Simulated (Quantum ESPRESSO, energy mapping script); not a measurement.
# VS2 monolayer: J from the energies of magnetic orders

Aim: the exchange couplings of VS2 monolayer from the energies of a few collinear orders, and the ordering temperature that they give.

Calculated with Quantum ESPRESSO 7.5; LDA with U = 1.6 eV on V d, ortho-atomic projectors; plane waves, U on orthogonalised atomic orbitals unless named otherwise, collinear spin, no spin–orbit coupling.

## Step 1: The structure

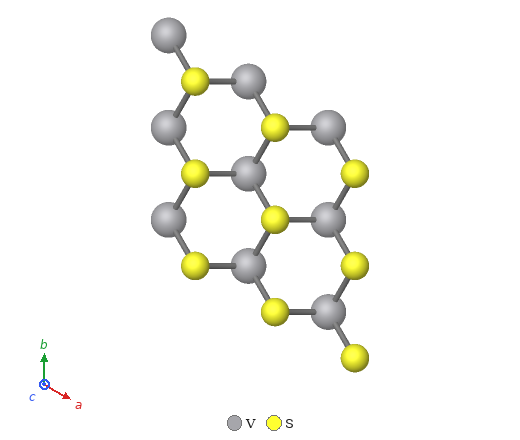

The cell as given, from above (vanadium grey, sulfur yellow). 3×3×1 cells are drawn.

The cell holds 3 atoms: 1 V and 2 S. Its edges and angles: a = 3.188 Å, b = 3.188 Å, c = 17.962 Å, α = 90.0°, β = 90.0°, γ = 120.0°. It derives from VS2. one layer cut from the bulk crystal, unrelaxed, 15 A of vacuum. Vacuum lies along c.

The cell comes from a database of computed structures, and need not be the one that the compound takes in experiment.

A Hubbard U penalises fractional filling of the shell. It raises the cost of virtual hops to the neighbours, so couplings that rest on such hops usually weaken. These runs use Quantum ESPRESSO.

## Step 2: Which atoms carry moments

One run in the crystal's own cell, under PBE with U = 2.4 eV on V d, ortho-atomic projectors, Quantum ESPRESSO with GBRV potentials, shows which elements keep a moment. Transition or f elements with 0.3 μB or more enter the spin model; moments induced on other atoms do not.

Contents of pw.in:

```
&control
  calculation = 'scf'
  prefix = 'pw'
  outdir = './tmp/'
  pseudo_dir = './pseudo/'
  verbosity = 'low'
/
&system
  ibrav = 0
  nat = 3
  ntyp = 2
  ecutwfc = 45
  ecutrho = 360
  nbnd = 22
  occupations = 'smearing'
  smearing = 'fd'
  degauss = 0.00367493
  nspin = 2
  starting_magnetization(1) = 0.1538
/
&electrons
  conv_thr = 7.5e-09
  electron_maxstep = 120
  mixing_beta = 0.3
  mixing_mode = 'plain'
/
ATOMIC_SPECIES
  V 50.9415 V.upf
  S 32.0600 S.upf
CELL_PARAMETERS angstrom
  3.18781779 0.00000000 0.00000000
  -1.59390889 2.76073119 0.00000000
  0.00000000 0.00000000 17.96166500
ATOMIC_POSITIONS crystal
  V 0.33333300 0.66666700 0.50000000
  S 0.66666633 0.33333367 0.58244400
  S 0.66666633 0.33333367 0.41755600
K_POINTS automatic
  9 9 1 0 0 0
HUBBARD {ortho-atomic}
U V-3d 2.4
```

On the command line:

```sh
> OMP_NUM_THREADS=1 mpirun -n 4 pw.x -nk 4 -in pw.in > pw.out
```

Log:

```text
Program PWSCF v.7.5 starts
[...]
unit-cell volume          =    1066.7455 (a.u.)^3
     number of atoms/cell      =            3
[...]
number of electrons       =        25.00
     number of Kohn-Sham states=           22
     kinetic-energy cutoff     =      45.0000  Ry
     charge density cutoff     =     360.0000  Ry
     scf convergence threshold =      7.5E-09
[...]
Exchange-correlation=  SLA  PW   PBX  PBC
[...]
Hubbard projectors: ortho-atomic
     Hubbard parameters of DFT+U (Dudarev formulation) in eV:
[...]
atomic species   magnetization
[...]
12 Sym. Ops. (no inversion) found
[...]
number of k points=    12  Fermi-Dirac smearing, width (Ry)=  0.0037
[...]
Number of occupied Hubbard levels =    3.0000
     Atomic wfc used for Hubbard projectors are orthogonalized
[...]
iteration #  1     ecut=    45.00 Ry     beta= 0.30
[...]
Number of occupied Hubbard levels =    3.4276
[...]
total energy              =    -193.23638838 Ry
     estimated scf accuracy    <       0.18601911 Ry
     total magnetization       =     1.00 Bohr mag/cell
     absolute magnetization    =     1.98 Bohr mag/cell
     iteration #  2     ecut=    45.00 Ry     beta= 0.30
[...]
total energy              =    -193.24386891 Ry
     estimated scf accuracy    <       0.18900474 Ry
     total magnetization       =     1.01 Bohr mag/cell
     absolute magnetization    =     2.01 Bohr mag/cell
     iteration #  3     ecut=    45.00 Ry     beta= 0.30
[...]
total energy              =    -193.26994841 Ry
     estimated scf accuracy    <       0.03959809 Ry
     total magnetization       =     1.00 Bohr mag/cell
     absolute magnetization    =     1.79 Bohr mag/cell
[...]
total energy              =    -193.27681837 Ry
[...]
iteration # 14     ecut=    45.00 Ry     beta= 0.30
[...]
total energy              =    -193.27681838 Ry
     estimated scf accuracy    <       0.00000001 Ry
     total magnetization       =     1.00 Bohr mag/cell
     absolute magnetization    =     1.66 Bohr mag/cell
     iteration # 15     ecut=    45.00 Ry     beta= 0.30
[...]
Magnetic moment per site  (integrated on atomic sphere of radius R)
     atom   1 (R=0.306)  charge= 10.6986  magn=  1.0656
     atom   2 (R=0.306)  charge=  3.9959  magn= -0.1266
     atom   3 (R=0.306)  charge=  3.9959  magn= -0.1266
     End of self-consistent calculation
     =================== HUBBARD OCCUPATIONS ===================
     ------------------------ ATOM    1 ------------------------
     Tr[ns(  1)] (up, down, total) =   2.58394  1.21325  3.79719
     Atomic magnetic moment for atom   1 =   1.37069
     SPIN  1
     eigenvalues:
       0.480  0.480  0.511  0.511  0.602
     eigenvectors (columns):
       0.000 -0.000 -0.000 -0.000  1.000
      -0.144  0.990 -0.000 -0.000  0.000
[...]
occupation matrix ns (before diag.):
[...]
SPIN  2
     eigenvalues:
[...]
eigenvectors (columns):
[...]
occupation matrix ns (before diag.):
[...]
0.000 -0.000  0.000  0.186 -0.000
       0.000 -0.000  0.000 -0.000  0.186
     Number of occupied Hubbard levels =    3.7972
 ------ SPIN UP ------------
          k = 0.0000 0.0000 0.0000 (  5437 PWs)   bands (ev):
   -66.2849 -40.1306 -40.1306 -39.9943 -15.2261 -13.8256  -6.5446  -3.5517
    -3.5517  -2.5101  -2.3879  -2.3879  -1.4317   1.3169   1.3169   1.4251
     1.4251   4.1115   4.5569   5.0186   5.6303   6.7384
          k = 0.0000 0.1283 0.0000 (  5469 PWs)   bands (ev):
   -66.2832 -40.1468 -40.1344 -39.9913 -15.0581 -13.7153  -6.3691  -3.9107
[...]
1.4807   4.3773   4.7920   5.3543   6.1554   6.9639
          k = 0.0000 0.2566 0.0000 (  5487 PWs)   bands (ev):
[...]
1.7934   5.0439   5.4672   6.0201   6.8922   7.5731
[...]
------ SPIN DOWN ----------
[...]
k = 0.2222 0.5132 0.0000 (  5397 PWs)   bands (ev):
[...]
2.8001   5.3509   7.1356   7.9069   8.4642   9.0939
          k = 0.3333 0.5774 0.0000 (  5436 PWs)   bands (ev):
   -65.0414 -39.0059 -38.9864 -38.7879 -13.2465 -12.5934  -5.6374  -5.3828
    -5.2974  -4.3334  -4.1652  -2.4435   0.2427   1.6568   1.7882   2.3169
     2.8821   5.3028   6.4392   8.5314   9.2150   9.4656
     the Fermi energy is    -1.1603 ev
!    total energy              =    -193.27681840 Ry
     estimated scf accuracy    <          2.2E-09 Ry
     smearing contrib. (-TS)   =      -0.00000636 Ry
     internal energy E=F+TS    =    -193.27681204 Ry
     The total energy is F=E-TS. E is the sum of the following terms:
     one-electron contribution =    -926.36325059 Ry
     hartree contribution      =     463.41415230 Ry
     xc contribution           =     -36.54272020 Ry
     ewald contribution        =     306.03065306 Ry
     Hubbard energy            =       0.18435339 Ry
     total magnetization       =     1.00 Bohr mag/cell
     absolute magnetization    =     1.66 Bohr mag/cell
     convergence has been achieved in  15 iterations
=------------------------------------------------------------------------------=
   JOB DONE.
=------------------------------------------------------------------------------=
```

Run time: 25 s. Hardware: 4 MPI ranks of Arm Neoverse V2, shared host; peak memory 0.87 GiB; 1.7 min of CPU time.

Spin moment in the sphere by atom:

```tsv
atom	spin moment in the sphere (μB)
V1	1.07
S2	-0.13
S3	-0.13
```

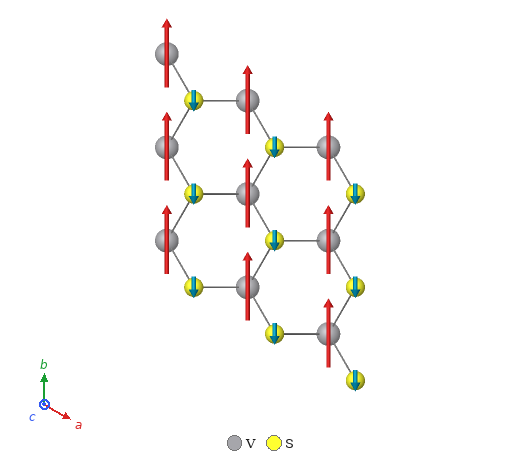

Spin moment in the sphere as arrows, the longest 1.07 μB. Up and down stand for the sign. Arrows give size and sign along the axis of quantisation, drawn up and down the page. Each arrow also spans its atom, so small moments look longer than they are. The two directions have two colours. 3×3×1 cells are drawn.

The run ends ferromagnetic; V carries the moments.

## Step 3: Run 1 (parallel; cell A, 6 atoms)

The parallel order is the zero of energy for this cell and mesh.

The potential files are GBRV's for LDA; pw.x takes the functional from them.

Contents of pw.in:

```
&control
  calculation = 'scf'
  prefix = 'pw'
  outdir = './tmp/'
  pseudo_dir = './pseudo/'
  verbosity = 'low'
/
&system
  ibrav = 0
  nat = 6
  ntyp = 2
  ecutwfc = 45
  ecutrho = 360
  nbnd = 39
  occupations = 'smearing'
  smearing = 'fd'
  degauss = 0.00367493
  nspin = 2
  starting_magnetization(1) = 0.1538
/
&electrons
  conv_thr = 1.5e-08
  electron_maxstep = 120
  mixing_beta = 0.3
  mixing_mode = 'plain'
/
ATOMIC_SPECIES
  V 50.9415 V.upf
  S 32.0600 S.upf
CELL_PARAMETERS angstrom
  3.18781779 0.00000000 0.00000000
  -3.18781779 5.52146237 0.00000000
  0.00000000 0.00000000 17.96166500
ATOMIC_POSITIONS crystal
  V 0.33333300 0.33333350 0.50000000
  V 0.33333300 0.83333350 0.50000000
  S 0.66666633 0.16666683 0.58244400
  S 0.66666633 0.66666683 0.58244400
  S 0.66666633 0.16666683 0.41755600
  S 0.66666633 0.66666683 0.41755600
K_POINTS automatic
  10 5 1 0 0 0
HUBBARD {ortho-atomic}
U V-3d 1.6
```

Log:

```text
[banner, memory and clock lines left out]
Program PWSCF v.7.5 starts
[...]
unit-cell volume          =    2133.4909 (a.u.)^3
     number of atoms/cell      =            6
[...]
number of electrons       =        50.00
     number of Kohn-Sham states=           39
     kinetic-energy cutoff     =      45.0000  Ry
     charge density cutoff     =     360.0000  Ry
     scf convergence threshold =      1.5E-08
[...]
Exchange-correlation=  SLA  PZ   NOGX NOGC
[...]
Hubbard projectors: ortho-atomic
     Hubbard parameters of DFT+U (Dudarev formulation) in eV:
[...]
atomic species   magnetization
[...]
4 Sym. Ops. (no inversion) found
[...]
number of k points=    18  Fermi-Dirac smearing, width (Ry)=  0.0037
[...]
Number of occupied Hubbard levels =    6.0000
     Atomic wfc used for Hubbard projectors are orthogonalized
[...]
iteration #  1     ecut=    45.00 Ry     beta= 0.30
[...]
Number of occupied Hubbard levels =    7.1204
[...]
total energy              =    -386.60222024 Ry
     estimated scf accuracy    <       0.30052566 Ry
     total magnetization       =     2.00 Bohr mag/cell
     absolute magnetization    =     3.51 Bohr mag/cell
     iteration #  2     ecut=    45.00 Ry     beta= 0.30
[...]
total energy              =    -386.60590865 Ry
     estimated scf accuracy    <       0.23213858 Ry
     total magnetization       =     2.00 Bohr mag/cell
     absolute magnetization    =     3.36 Bohr mag/cell
     iteration #  3     ecut=    45.00 Ry     beta= 0.30
[...]
total energy              =    -386.63756719 Ry
     estimated scf accuracy    <       0.08781156 Ry
     total magnetization       =     2.00 Bohr mag/cell
     absolute magnetization    =     3.07 Bohr mag/cell
     iteration #  4     ecut=    45.00 Ry     beta= 0.30
[...]
total energy              =    -386.64869244 Ry
     estimated scf accuracy    <       0.00998688 Ry
     total magnetization       =     2.00 Bohr mag/cell
     absolute magnetization    =     3.07 Bohr mag/cell
     iteration #  5     ecut=    45.00 Ry     beta= 0.30
[...]
total energy              =    -386.65107603 Ry
     estimated scf accuracy    <       0.00499032 Ry
     total magnetization       =     1.99 Bohr mag/cell
     absolute magnetization    =     2.92 Bohr mag/cell
     iteration #  6     ecut=    45.00 Ry     beta= 0.30
[...]
total energy              =    -386.65141597 Ry
     estimated scf accuracy    <       0.00137089 Ry
     total magnetization       =     1.99 Bohr mag/cell
     absolute magnetization    =     2.86 Bohr mag/cell
     iteration #  7     ecut=    45.00 Ry     beta= 0.30
[...]
total energy              =    -386.65173925 Ry
     estimated scf accuracy    <       0.00067807 Ry
     total magnetization       =     1.99 Bohr mag/cell
     absolute magnetization    =     2.85 Bohr mag/cell
     iteration #  8     ecut=    45.00 Ry     beta= 0.30
[...]
total energy              =    -386.65194392 Ry
     estimated scf accuracy    <       0.00011741 Ry
     total magnetization       =     1.99 Bohr mag/cell
     absolute magnetization    =     2.76 Bohr mag/cell
     iteration #  9     ecut=    45.00 Ry     beta= 0.30
[...]
total energy              =    -386.65195956 Ry
     estimated scf accuracy    <       0.00010918 Ry
     total magnetization       =     1.99 Bohr mag/cell
     absolute magnetization    =     2.73 Bohr mag/cell
     iteration # 10     ecut=    45.00 Ry     beta= 0.30
[...]
total energy              =    -386.65201306 Ry
     estimated scf accuracy    <       0.00000731 Ry
     total magnetization       =     1.99 Bohr mag/cell
     absolute magnetization    =     2.68 Bohr mag/cell
     iteration # 11     ecut=    45.00 Ry     beta= 0.30
[...]
total energy              =    -386.65201493 Ry
     estimated scf accuracy    <       0.00000442 Ry
     total magnetization       =     1.99 Bohr mag/cell
     absolute magnetization    =     2.67 Bohr mag/cell
     iteration # 12     ecut=    45.00 Ry     beta= 0.30
[...]
total energy              =    -386.65201685 Ry
     estimated scf accuracy    <       0.00000248 Ry
     total magnetization       =     1.99 Bohr mag/cell
     absolute magnetization    =     2.66 Bohr mag/cell
     iteration # 13     ecut=    45.00 Ry     beta= 0.30
[...]
total energy              =    -386.65201723 Ry
     estimated scf accuracy    <       0.00000012 Ry
     total magnetization       =     1.99 Bohr mag/cell
     absolute magnetization    =     2.66 Bohr mag/cell
     iteration # 14     ecut=    45.00 Ry     beta= 0.30
[...]
total energy              =    -386.65201732 Ry
[...]
-0.000 -0.000  0.000 -0.000 -1.000
       0.000 -1.000 -0.000  0.000  0.000
      -1.000 -0.000 -0.000  0.000  0.000
       0.000  0.000 -0.000  1.000 -0.000
       0.000  0.000 -1.000 -0.000 -0.000
     occupation matrix ns (before diag.):
       0.564 -0.000 -0.000  0.000  0.000
      -0.000  0.470  0.000  0.000  0.000
      -0.000  0.000  0.470  0.000  0.000
       0.000  0.000  0.000  0.505 -0.000
[...]
SPIN  2
     eigenvalues:
[...]
eigenvectors (columns):
[...]
occupation matrix ns (before diag.):
[...]
------------------------ ATOM    2 ------------------------
     Tr[ns(  2)] (up, down, total) =   2.51319  1.32769  3.84087
     Atomic magnetic moment for atom   2 =   1.18550
     SPIN  1
     eigenvalues:
[...]
eigenvectors (columns):
[...]
occupation matrix ns (before diag.):
[...]
SPIN  2
     eigenvalues:
[...]
eigenvectors (columns):
[...]
occupation matrix ns (before diag.):
       0.110 -0.000 -0.000 -0.000  0.000
      -0.000  0.396  0.000  0.000  0.000
      -0.000  0.000  0.396  0.000  0.000
      -0.000  0.000  0.000  0.213 -0.000
       0.000  0.000  0.000 -0.000  0.213
     Number of occupied Hubbard levels =    7.6818
 ------ SPIN UP ------------
          k = 0.0000 0.0000 0.0000 ( 10863 PWs)   bands (ev):
   -65.7095 -65.6941 -40.0082 -39.8990 -39.8655 -39.8655 -39.7869 -39.7602
   -15.4171 -14.0334 -13.5861 -12.8487  -7.0882  -6.6946  -5.9465  -5.0785
    -3.9632  -3.6688  -3.6688  -2.7751  -2.7248  -2.5799  -2.5799  -2.4809
    -2.1619  -1.4083  -0.3998  -0.1340   1.0814   1.0814   1.2416   1.2416
     1.7334   1.9448   4.0547   4.1571   4.5364   4.9153   5.4854
          k = 0.0000 0.1155 0.0000 ( 10900 PWs)   bands (ev):
   -65.7080 -65.6956 -39.9947 -39.8958 -39.8793 -39.8687 -39.7844 -39.7628
   -15.2802 -13.9433 -13.8195 -12.9945  -6.7548  -6.5531  -5.6295  -5.1487
    -3.9740  -3.8615  -3.5719  -3.2439  -2.7594  -2.6840  -2.6186  -2.2904
    -2.2631  -1.4819  -0.2641  -0.0714   0.7952   0.8333   1.0420   1.2221
     1.5048   1.9011   4.2883   4.6659   4.7251   5.2260   5.8862
          k = 0.0000 0.2309 0.0000 ( 10926 PWs)   bands (ev):
   -65.7042 -65.6994 -39.9593 -39.9152 -39.8875 -39.8771 -39.7777 -39.7695
   -14.8953 -14.3488 -13.6901 -13.3333  -6.1933  -6.0858  -5.3083  -4.8426
[...]
1.5105   1.7589   4.8293   5.2649   5.4112   5.8019   6.0718
          k = 0.1000 0.0577 0.0000 ( 10886 PWs)   bands (ev):
[...]
1.4844   1.8710   4.2883   4.4077   4.7251   5.2260   5.8863
          k = 0.1000 0.1732 0.0000 ( 10909 PWs)   bands (ev):
[...]
1.4624   1.8797   4.6716   5.0894   5.2974   5.6487   6.5076
          k = 0.1000 0.2887 0.0000 ( 10906 PWs)   bands (ev):
[...]
1.7349   1.7349   5.3263   5.3263   5.7730   5.7731   6.3322
          k = 0.2000 0.1155 0.0000 ( 10876 PWs)   bands (ev):
[...]
1.5105   1.9507   4.8293   4.9726   5.2649   5.8018   6.6264
          k = 0.2000 0.2309 0.0000 ( 10902 PWs)   bands (ev):
[...]
1.7349   1.8999   5.3263   5.7694   5.7731   6.3329   6.4595
          k = 0.2000 0.0000 0.0000 ( 10881 PWs)   bands (ev):
[...]
1.4624   1.9583   4.4943   4.6716   5.0894   5.6487   6.5566
          k = 0.3000 0.1732 0.0000 ( 10868 PWs)   bands (ev):
[...]
1.7589   1.9507   4.9727   5.4111   6.0718   6.3383   6.5337
[...]
k = 0.3000-0.0577 0.0000 ( 10863 PWs)   bands (ev):
[...]
k =-0.5000-0.2887 0.0000 ( 10852 PWs)   bands (ev):
[...]
k =-0.5000-0.1732 0.0000 ( 10842 PWs)   bands (ev):
[...]
k =-0.5000-0.0577 0.0000 ( 10818 PWs)   bands (ev):
[...]
------ SPIN DOWN ----------
[...]
k = 0.3000 0.1732 0.0000 ( 10868 PWs)   bands (ev):
[...]
k = 0.3000 0.2887 0.0000 ( 10868 PWs)   bands (ev):
[...]
k = 0.3000-0.0577 0.0000 ( 10863 PWs)   bands (ev):
[...]
k = 0.4000 0.2309 0.0000 ( 10856 PWs)   bands (ev):
[...]
k = 0.4000 0.4619 0.0000 ( 10840 PWs)   bands (ev):
[...]
2.3559   2.4784   4.7701   5.5157   6.6140   6.6313   7.0261
          k = 0.4000 0.0000 0.0000 ( 10859 PWs)   bands (ev):
[...]
2.3980   2.5639   5.0021   5.9228   6.2549   6.5352   6.6893
          k =-0.5000-0.2887 0.0000 ( 10852 PWs)   bands (ev):
[...]
2.3918   2.3918   4.3797   4.3797   6.2018   6.5225   6.5225
          k =-0.5000-0.1732 0.0000 ( 10842 PWs)   bands (ev):
[...]
-0.9140  -0.9140   0.9859   0.9859   1.3411   1.3411   1.9677   1.9677
     2.3563   2.3563   4.6553   4.6554   6.9314   7.0195   7.0195
          k =-0.5000-0.0577 0.0000 ( 10818 PWs)   bands (ev):
   -64.6877 -64.6877 -38.9931 -38.9931 -38.9260 -38.9260 -38.8231 -38.8231
   -13.6218 -13.6218 -12.8811 -12.8811  -6.2372  -6.2372  -5.5728  -5.5728
    -4.7284  -4.7284  -4.0991  -4.0991  -3.9589  -3.9589  -2.4895  -2.4895
    -0.7464  -0.7464   1.1064   1.1065   1.2811   1.2811   1.5130   1.5130
     2.4710   2.4710   5.2621   5.2621   7.0357   7.0358   7.2951
     the Fermi energy is    -1.3038 ev
!    total energy              =    -386.65201731 Ry
     estimated scf accuracy    <          1.3E-09 Ry
     smearing contrib. (-TS)   =      -0.00018765 Ry
     internal energy E=F+TS    =    -386.65182966 Ry
     The total energy is F=E-TS. E is the sum of the following terms:
     one-electron contribution =   -1853.57510814 Ry
     hartree contribution      =     927.01042454 Ry
     xc contribution           =     -72.40189338 Ry
     ewald contribution        =     612.06130756 Ry
     Hubbard energy            =       0.25343976 Ry
     total magnetization       =     1.99 Bohr mag/cell
     absolute magnetization    =     2.66 Bohr mag/cell
     convergence has been achieved in  16 iterations
```

The job ended after 2.1 min (4 MPI ranks; peak memory 1.8 GiB).

Spin moment in the sphere by atom:

```tsv
atom	spin moment in the sphere (μB)
V1	0.921
V2	0.921
S3	-0.064
S4	-0.064
S5	-0.064
S6	-0.064
```

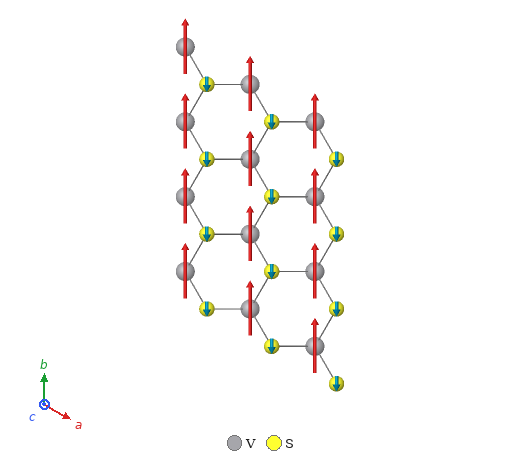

Spin moment in the sphere as arrows, the longest 0.921 μB. Up and down stand for the sign. Arrows give size and sign along the axis of quantisation, drawn up and down the page. Each arrow also spans its atom, so small moments look longer than they are. The two directions have two colours. 3×2×1 cells are drawn.

The run ends ferromagnetic.

[end of part 1 of 2]

[Logs and program files are shortened in this print: banners, set-up blocks, solver, clock and traceback lines can be left out without a mark of their own.]

[Logs are printed without paths, hosts, clocks, repeated set-up lines and the standing remarks that a program may print on its own settings, such as how far it seeks lower states.]

[Hosts, paths, dates, database ids (printed as entryN), source tags and the programs' standing remarks are cut or masked in the printed files.]

[Where a cell is said to come from a database of computed structures, the database is the Materials Project.]
